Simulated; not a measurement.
# Sr interstitial in SrCl₂: how the atoms around it move

A Sr interstitial in SrCl₂, a crystal with space group Fm3̄m: charge state +1, in a supercell of 55 atoms whose total spin moment was set to 1 μB. The atoms were relaxed with PBEsol.

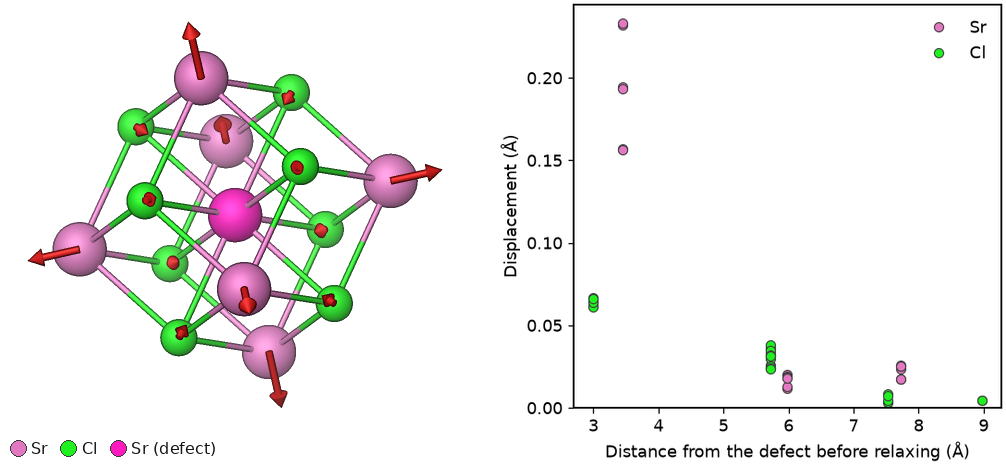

Left: the surroundings of the defect before relaxing, with arrows 6 times as long as the displacements. Right: how far each other atom moves.

The nearest neighbours of the Sr atom are eight Cl. Their distance from it shrinks from 2.99 to 2.93 Å on average. The largest displacement of another atom is 0.23 Å; beyond 4.9 Å, half the shortest distance between a defect and its periodic image, no atom moves by more than 0.04 Å.

Cost of the run (relaxation of atoms, PBEsol, spin-polarised, Sr19Cl36, 55 atoms, charge +1, k-mesh 1×1×1, cutoff 420 eV): 3.2 min of wall time on 4 threads of Arm Neoverse V2, shared host.
